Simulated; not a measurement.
Geometry relaxation, with input and output: Hf4N4F (part 1 of 3)

System: Hf4N4F (slab, 9 atoms in the cell).
Method: DFT PBEsol, scalar-relativistic, plane waves, PAW, no spin polarisation.

The structure derives from an entry of the Crystallography Open Database. The input holds or restrains some coordinates. It belongs to a series of runs on one base structure; here: F over the place (0/6, 0/6) of the surface cell, its height relaxed.

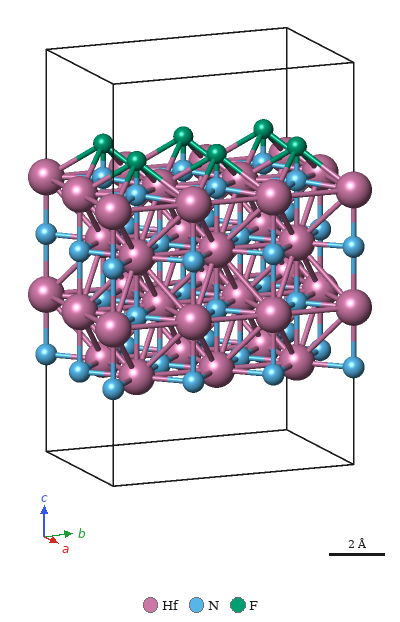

Fig. 1: The input geometry (ball-and-stick view of the 2 × 3 repeat of the cell, with the vacuum cut short, seen slightly off an axis). An atom can appear more than once, as a periodic image.

Input file
```yaml
crystal:
  lattice:
    - [3.1830776025, 0.0, 0.0]
    - [0.0, 3.1830776025, 0.0]
    - [0.0, 0.0, 25.7523272733]
  atoms:
    - { symbol: Hf, position: [0.5, 0.5, 0.330067256] }
    - { symbol: "N", position: [0.0, 0.0, 0.330067256] }
    - { symbol: Hf, position: [0.0, 0.0, 0.4174681241] }
    - { symbol: "N", position: [0.5, 0.5, 0.4174681241] }
    - { symbol: Hf, position: [0.5, 0.5, 0.5047187382] }
    - { symbol: "N", position: [0.0, 0.0, 0.5058135832] }
    - { symbol: Hf, position: [0.0, 0.0, 0.5887746983] }
    - { symbol: "N", position: [0.5, 0.5, 0.5949915594] }
    - { symbol: F, position: [0.5, 0.5, 0.644695805] }
basis:
  ecutwfc: 420
kpoints:
  mp_grid: { grid: [9, 9, 1] }
hamiltonian:
  xc: pbesol
scf:
  occupations: { method: gaussian, width: 0.1 }
output:
  forces: true
  eigenvalues: true
  write_density: true
  write_potential: true
  elf: true
  volumetric_format: npy
relax:
  adjacent_minimum: "off"
  f_tol: 0.02
  max_steps: 25
  constraints: [{ sites: [0, 1, 2, 3, 4, 5, 6, 7] }, { site: 8, fix: xy }]
efield:
  axis: 3
  dipole_correction: true
  ramp_width: 0.04
```

Hardware: 2 threads of Arm Neoverse V2, 24 GiB of memory available, shared host.

Command:
```bash
dft run input.yaml --threads 2 --pin off --max-ram 5120MiB --backend cpu --events-out ev --progress --plain --runs-dir out
```

The program's output
```
Engine: dft, aarch64-unknown-linux-gnu
Pseudopotentials: kind: paw
Pseudopotential: Hf, paw, valence charge 26, recommended cutoff 420 eV (normal), Hf.paw
Pseudopotential: N, paw, valence charge 5, recommended cutoff 420 eV (normal), N.paw
Pseudopotential: F, paw, valence charge 7, recommended cutoff 420 eV (normal), F.paw
Functional definition: PBEsol
  exchange = pbesol_x
  correlation = pbesol_c
Crystal: 9 atoms, lattice volume = 260.922 Å³
Basis set: ecut = 420 eV, 5135 PW (Γ), exchange–correlation on 48×48×360 points (8 copies of the dense FFT grid, shifted against one another)
Bands: 79, of which v1, the nominal top of the filled ones, is band 66 counted from 1 (65 counted from 0)
Symmetry: 8 space group operations
Space group: P4mm (ITA 99), of the structure as read, at distance tolerance 6.4e-5 Å
k-points: 15 of 81
Non-local potential: Hf, projectors of the file, l = 0: 3, l = 1: 2, l = 2: 2, l = 3: 3
Non-local potential: N, projectors of the file, l = 0: 2, l = 1: 2, l = 2: 1
Non-local potential: F, projectors of the file, l = 0: 2, l = 1: 2, l = 2: 1
PAW form: soft (Blöchl's): semilocal exchange-correlation on the pseudo side does not see the compensation charge
PAW frozen core: Hf, regenerated for the run's functional, and the local potential with it (the file was generated under x = pbe(κ = 0.804, μ = 0.2195149727645171), c = pbe(β = 0.06672455060314922))
PAW frozen core: N, regenerated for the run's functional, and the local potential with it (the file was generated under x = pbe(κ = 0.804, μ = 0.2195149727645171), c = pbe(β = 0.06672455060314922))
PAW frozen core: F, regenerated for the run's functional, and the local potential with it (the file was generated under x = pbe(κ = 0.804, μ = 0.2195149727645171), c = pbe(β = 0.06672455060314922))
PAW one-centre angular grid: Hf, 590 points (default); XC on 64 Gauss nodes
PAW one-centre angular grid: N, 110 points (default); XC on 64 Gauss nodes
PAW one-centre angular grid: F, 110 points (default); XC on 64 Gauss nodes
Initial density: superposition of atomic densities (neutral atoms: chi_scale 0, normalization atom), corrected by the library's trained network
Initial wavefunctions: pseudopotential atomic-orbital guess
Functional: x = pbesol(κ = 0.804, μ = 0.12345679012345678), c = pbesol(β = 0.046)
SCF iter   1: F=—  HF=-64714.706002 eV  |F-HF|=—  |Δ(HF+E_count)|=         —  Δρ=1.82e-2  dr2=2.61e1  ethr=1.77e-3  p=0.111 e·Å  D=7.69e-2 V/Å  ΔV_dip=-1.98 eV  dr2_dipole=1.26e1  V_vac-E_F(+/−)=1.56/3.54 eV  ⟨swp⟩=6.5  Hψ=4870  notcnv=0  defer=4
efield: sawtooth ramp at fractional position 0.9674 (placed from the atoms, in the widest stretch of the axis that holds none; the zero of the levels goes with the place), width 0.0400; the density the first Hamiltonian is built on has a dipole p = 0.111 e·Å; the dipole correction subtracts the counter field D = 7.69e-2 V/Å, which shifts the + side's vacuum level by -1.98 eV against the − side's; the planar-averaged density in the ramp window peaks in size at 4.0e-5 e/Å³
preconditioner: auto → LDOS  [metal: Δε(μ)=0.062 eV  Ē_g=17.596 eV  σ=0.100 eV  W_gap=0.34  n_scr=62 (ndim 8)  ℏωp=25.5 eV  f_vac=0.590  D(μ)=2.50/eV (n_scr^D=10)  β→1.0]
SCF iter   2: F=—  HF=-64715.273595 eV  |F-HF|=—  |Δ(HF+E_count)|=   5.68e-1  Δρ=2.91e-2  dr2=4.37e1  ethr=1.77e-3  p=-0.296 e·Å  D=-2.05e-1 V/Å  ΔV_dip=5.29 eV  dr2_dipole=2.89e1  V_vac-E_F(+/−)=5.86/0.58 eV  ⟨swp⟩=4.3  Hψ=2375  notcnv=0  defer=94
SCF iter   3: F=—  HF=-64714.135879 eV  |F-HF|=—  |Δ(HF+E_count)|=    1.14e0  Δρ=1.27e-2  dr2=8.30e0  ethr=1.77e-3  p=-0.164 e·Å  D=-1.14e-1 V/Å  ΔV_dip=2.93 eV  dr2_dipole=5.81e0  V_vac-E_F(+/−)=4.69/1.75 eV  ⟨swp⟩=3.1  Hψ=1737  notcnv=0  defer=97
SCF iter   4: F=—  HF=-64713.815584 eV  |F-HF|=—  |Δ(HF+E_count)|=   3.20e-1  Δρ=3.23e-3  dr2=6.45e-1  ethr=1.77e-3  p=-0.021 e·Å  D=-1.44e-2 V/Å  ΔV_dip=0.37 eV  dr2_dipole=2.60e-1  V_vac-E_F(+/−)=3.11/2.74 eV  ⟨swp⟩=3.2  Hψ=1828  notcnv=0  defer=91
SCF iter   5: F=—  HF=-64713.807918 eV  |F-HF|=—  |Δ(HF+E_count)|=   7.67e-3  Δρ=1.75e-3  dr2=2.58e-1  ethr=4.93e-4  p=-0.036 e·Å  D=-2.51e-2 V/Å  ΔV_dip=0.65 eV  dr2_dipole=1.94e-1  V_vac-E_F(+/−)=3.29/2.64 eV  ⟨swp⟩=1.9  Hψ=1309  notcnv=0  defer=91
SCF iter   6: F=—  HF=-64713.802733 eV  |F-HF|=—  |Δ(HF+E_count)|=   5.19e-3  Δρ=8.82e-4  dr2=3.26e-2  ethr=1.97e-4  p=-0.021 e·Å  D=-1.43e-2 V/Å  ΔV_dip=0.37 eV  dr2_dipole=2.61e-2  V_vac-E_F(+/−)=3.15/2.78 eV  ⟨swp⟩=2.1  Hψ=1272  notcnv=0  defer=88
SCF iter   7: F=—  HF=-64713.800967 eV  |F-HF|=—  |Δ(HF+E_count)|=   1.77e-3  Δρ=4.10e-4  dr2=8.28e-3  ethr=2.49e-5  p=-0.008 e·Å  D=-5.24e-3 V/Å  ΔV_dip=0.13 eV  dr2_dipole=1.95e-3  V_vac-E_F(+/−)=3.04/2.91 eV  ⟨swp⟩=2.1  Hψ=1801  notcnv=0  defer=88
SCF iter   8: F=—  HF=-64713.800963 eV  |F-HF|=—  |Δ(HF+E_count)|=   4.23e-6  Δρ=2.25e-4  dr2=1.24e-3  ethr=6.32e-6  p=-0.006 e·Å  D=-4.05e-3 V/Å  ΔV_dip=0.10 eV  dr2_dipole=2.37e-6  V_vac-E_F(+/−)=3.05/2.95 eV  ⟨swp⟩=1.2  Hψ=1168  notcnv=0  defer=89
SCF iter   9: F=—  HF=-64713.800944 eV  |F-HF|=—  |Δ(HF+E_count)|=   1.89e-5  Δρ=1.07e-4  dr2=2.19e-4  ethr=9.45e-7  p=-0.003 e·Å  D=-2.18e-3 V/Å  ΔV_dip=0.06 eV  dr2_dipole=3.91e-5  V_vac-E_F(+/−)=3.05/3.00 eV  ⟨swp⟩=2.1  Hψ=1240  notcnv=0  defer=89
SCF iter  10: F=—  HF=-64713.800969 eV  |F-HF|=—  |Δ(HF+E_count)|=   2.45e-5  Δρ=8.10e-5  dr2=3.12e-5  ethr=1.67e-7  p=-0.001 e·Å  D=-6.26e-4 V/Å  ΔV_dip=0.02 eV  dr2_dipole=2.47e-6  V_vac-E_F(+/−)=3.06/3.04 eV  ⟨swp⟩=2.4  Hψ=1922  notcnv=0  defer=89
iter 11 did not close the SCF: its close was put off until two iterations running show no level that it waits for move by more than its bar (scf_convergence_deferred on its scf_iter line)
SCF iter  11: F=-64713.800965 eV  HF=-64713.800964 eV  |F-HF|=6.19e-7  |Δ(HF+E_count)|=   4.57e-6  Δρ=3.46e-5  dr2=4.67e-6  ethr=7.63e-9  p=-0.000 e·Å  D=-2.72e-4 V/Å  ΔV_dip=0.01 eV  dr2_dipole=8.35e-7  V_vac-E_F(+/−)=3.06/3.05 eV  ⟨swp⟩=25.3  Hψ=16045  notcnv=0
iter 12 did not close the SCF: its close was put off until two iterations running show no level that it waits for move by more than its bar (scf_convergence_deferred on its scf_iter line)
SCF iter  12: F=-64713.800967 eV  HF=-64713.800967 eV  |F-HF|=2.31e-7  |Δ(HF+E_count)|=   3.31e-6  Δρ=2.41e-5  dr2=1.62e-6  ethr=3.56e-9  p=-0.000 e·Å  D=-1.57e-4 V/Å  ΔV_dip=0.00 eV  dr2_dipole=1.93e-7  V_vac-E_F(+/−)=3.06/3.06 eV  ⟨swp⟩=14.7  Hψ=12926  notcnv=0
SCF iter  13: F=-64713.800968 eV  HF=-64713.800968 eV  |F-HF|=2.47e-7  |Δ(HF+E_count)|=   7.55e-7  Δρ=8.96e-6  dr2=3.81e-7  ethr=1.24e-9  p=-0.000 e·Å  D=-8.75e-5 V/Å  ΔV_dip=0.00 eV  dr2_dipole=2.02e-7  V_vac-E_F(+/−)=3.06/3.06 eV  ⟨swp⟩=13.7  Hψ=12140  notcnv=0
SCF 1 converged in 13 iterations: F = -64713.800968 eV  dr2 = 3.81e-7
  greatest PAW one-centre occupation: 0.998 electrons in one spin orbital (limit 2), on the Hf atom at site 6 (counted from 0), in its partial waves of l = 3
relax step   1: F+E_penalty+E_count = -64713.80096831 eV  Δ(F+E_penalty+E_count) = +0.000e0 eV  max|allowed force component| = 1.226e1 eV/Å  Δτ_max = 0.0000 Å  (13 SCF iters, dr2 threshold 1.00e-5 eV, accepted)
Initial density: handed on by an earlier stage of this run
Initial wavefunctions: those handed on with the density
iter 1 solved again at ethr=2.22e-3 eV; its pass at ethr=3.10e-3 eV (dr2=2.91e0 eV) is discarded
SCF iter   1: F=—  HF=-64715.341175 eV  |F-HF|=—  |Δ(HF+E_count)|=         —  Δρ=1.63e-2  dr2=3.00e0  ethr=2.22e-3  p=-0.000 e·Å  D=-8.82e-5 V/Å  ΔV_dip=0.00 eV  dr2_dipole=1.56e0  V_vac-E_F(+/−)=3.20/3.20 eV  ⟨swp⟩=1.0  Hψ=4233  notcnv=0  defer=41
efield: sawtooth ramp at fractional position 0.9674 (handed on by an earlier solve), width 0.0400; the density the first Hamiltonian is built on has a dipole p = -0.000 e·Å; the dipole correction subtracts the counter field D = -8.82e-5 V/Å, which shifts the + side's vacuum level by +0.00 eV against the − side's; the planar-averaged density in the ramp window peaks in size at 2.6e-6 e/Å³
preconditioner: auto → LDOS  [metal: Δε(μ)=0.053 eV  Ē_g=17.551 eV  σ=0.100 eV  W_gap=0.29  n_scr=62 (ndim 8)  ℏωp=25.5 eV  f_vac=0.585  D(μ)=3.40/eV (n_scr^D=12)  β→1.0]
SCF iter   2: F=—  HF=-64715.216817 eV  |F-HF|=—  |Δ(HF+E_count)|=   1.24e-1  Δρ=8.46e-3  dr2=6.37e-1  ethr=2.22e-3  p=-0.069 e·Å  D=-4.76e-2 V/Å  ΔV_dip=1.23 eV  dr2_dipole=3.10e-1  V_vac-E_F(+/−)=4.20/2.98 eV  ⟨swp⟩=3.3  Hψ=1972  notcnv=0  defer=56
SCF iter   3: F=—  HF=-64715.198806 eV  |F-HF|=—  |Δ(HF+E_count)|=   1.80e-2  Δρ=1.49e-3  dr2=9.26e-3  ethr=4.86e-4  p=-0.051 e·Å  D=-3.52e-2 V/Å  ΔV_dip=0.91 eV  dr2_dipole=3.17e-3  V_vac-E_F(+/−)=3.98/3.07 eV  ⟨swp⟩=2.7  Hψ=1889  notcnv=0  defer=97
SCF iter   4: F=—  HF=-64715.197665 eV  |F-HF|=—  |Δ(HF+E_count)|=   1.14e-3  Δρ=4.21e-4  dr2=6.42e-4  ethr=7.07e-6  p=-0.053 e·Å  D=-3.66e-2 V/Å  ΔV_dip=0.94 eV  dr2_dipole=1.63e-5  V_vac-E_F(+/−)=4.01/3.07 eV  ⟨swp⟩=2.9  Hψ=2491  notcnv=0  defer=99
SCF iter   5: F=—  HF=-64715.197390 eV  |F-HF|=—  |Δ(HF+E_count)|=   2.75e-4  Δρ=2.05e-4  dr2=3.80e-4  ethr=4.90e-7  p=-0.053 e·Å  D=-3.68e-2 V/Å  ΔV_dip=0.95 eV  dr2_dipole=1.66e-4  V_vac-E_F(+/−)=4.01/3.06 eV  ⟨swp⟩=2.5  Hψ=2114  notcnv=0  defer=99
SCF iter   6: F=-64715.197345 eV  HF=-64715.197380 eV  |F-HF|=3.55e-5  |Δ(HF+E_count)|=   9.71e-6  Δρ=8.49e-5  dr2=4.93e-5  ethr=7.63e-8  p=-0.053 e·Å  D=-3.67e-2 V/Å  ΔV_dip=0.94 eV  dr2_dipole=2.18e-5  V_vac-E_F(+/−)=4.01/3.06 eV  ⟨swp⟩=23.7  Hψ=16116  notcnv=0
SCF 2 converged in 6 iterations: F = -64715.197345 eV  dr2 = 4.93e-5
  Residual-converged pass: ⟨swp⟩=1.0  Hψ=1245  notcnv=0  max |occ|·‖R‖ = 7.1e-9 eV (tolerance 1.0e-8 eV)  dr2=4.93e-5  dr2_onsite=8.55e-7  max |Δocc| = 2.8e-11
relax step   2: F+E_penalty+E_count = -64715.19734502 eV  Δ(F+E_penalty+E_count) = -1.396e0 eV  max|allowed force component| = 8.121e0 eV/Å  Δτ_max = 0.1413 Å  (6 SCF iters, dr2 threshold 1.00e-4 eV, accepted)
SCF iter   1: F=—  HF=-64717.032788 eV  |F-HF|=—  |Δ(HF+E_count)|=         —  Δρ=2.79e-2  dr2=8.49e0  ethr=3.10e-3  p=-0.053 e·Å  D=-3.67e-2 V/Å  ΔV_dip=0.94 eV  dr2_dipole=4.01e0  V_vac-E_F(+/−)=4.18/3.24 eV  ⟨swp⟩=4.0  Hψ=2734  notcnv=0  defer=52
efield: sawtooth ramp at fractional position 0.9674 (handed on by an earlier solve), width 0.0400; the density the first Hamiltonian is built on has a dipole p = -0.053 e·Å; the dipole correction subtracts the counter field D = -3.67e-2 V/Å, which shifts the + side's vacuum level by +0.94 eV against the − side's; the planar-averaged density in the ramp window peaks in size at 3.9e-6 e/Å³
preconditioner: auto → LDOS  [metal: Δε(μ)=0.070 eV  Ē_g=17.450 eV  σ=0.100 eV  W_gap=0.37  n_scr=62 (ndim 8)  ℏωp=25.5 eV  f_vac=0.581  D(μ)=3.31/eV (n_scr^D=12)  β→1.0]
SCF iter   2: F=—  HF=-64716.422592 eV  |F-HF|=—  |Δ(HF+E_count)|=   6.10e-1  Δρ=1.23e-2  dr2=5.39e-1  ethr=3.10e-3  p=-0.220 e·Å  D=-1.53e-1 V/Å  ΔV_dip=3.93 eV  dr2_dipole=1.94e-1  V_vac-E_F(+/−)=6.62/2.69 eV  ⟨swp⟩=3.0  Hψ=1807  notcnv=0  defer=103
SCF iter   3: F=—  HF=-64716.458405 eV  |F-HF|=—  |Δ(HF+E_count)|=   3.58e-2  Δρ=4.27e-3  dr2=1.67e-1  ethr=4.12e-4  p=-0.182 e·Å  D=-1.26e-1 V/Å  ΔV_dip=3.25 eV  dr2_dipole=7.96e-2  V_vac-E_F(+/−)=6.17/2.92 eV  ⟨swp⟩=2.7  Hψ=2237  notcnv=0  defer=108
SCF iter   4: F=—  HF=-64716.448176 eV  |F-HF|=—  |Δ(HF+E_count)|=   1.02e-2  Δρ=1.38e-3  dr2=1.74e-2  ethr=1.28e-4  p=-0.191 e·Å  D=-1.33e-1 V/Å  ΔV_dip=3.42 eV  dr2_dipole=6.51e-3  V_vac-E_F(+/−)=6.31/2.89 eV  ⟨swp⟩=2.0  Hψ=1732  notcnv=0  defer=108
SCF iter   5: F=—  HF=-64716.447225 eV  |F-HF|=—  |Δ(HF+E_count)|=   9.51e-4  Δρ=3.17e-4  dr2=1.24e-3  ethr=1.33e-5  p=-0.195 e·Å  D=-1.35e-1 V/Å  ΔV_dip=3.48 eV  dr2_dipole=7.08e-4  V_vac-E_F(+/−)=6.36/2.88 eV  ⟨swp⟩=2.3  Hψ=1658  notcnv=0  defer=108
SCF iter   6: F=—  HF=-64716.447240 eV  |F-HF|=—  |Δ(HF+E_count)|=   1.46e-5  Δρ=1.20e-4  dr2=3.35e-4  ethr=9.43e-7  p=-0.194 e·Å  D=-1.35e-1 V/Å  ΔV_dip=3.47 eV  dr2_dipole=1.63e-4  V_vac-E_F(+/−)=6.36/2.89 eV  ⟨swp⟩=2.9  Hψ=1950  notcnv=0  defer=108
SCF iter   7: F=-64716.447297 eV  HF=-64716.447327 eV  |F-HF|=2.95e-5  |Δ(HF+E_count)|=   8.73e-5  Δρ=4.71e-5  dr2=3.75e-5  ethr=7.63e-8  p=-0.194 e·Å  D=-1.34e-1 V/Å  ΔV_dip=3.46 eV  dr2_dipole=8.14e-6  V_vac-E_F(+/−)=6.35/2.90 eV  ⟨swp⟩=23.8  Hψ=17326  notcnv=0
SCF 3 converged in 7 iterations: F = -64716.447297 eV  dr2 = 3.75e-5
relax step   3: F+E_penalty+E_count = -64716.44729748 eV  Δ(F+E_penalty+E_count) = -1.250e0 eV  max|allowed force component| = 4.401e0 eV/Å  Δτ_max = 0.2000 Å  (7 SCF iters, dr2 threshold 1.00e-4 eV, accepted)
```

The PBEsol relaxation behind this (9 atoms in its input) took 2.4 min of wall time on 2 threads of Arm Neoverse V2. The machine was shared with other jobs. The program was a development build.
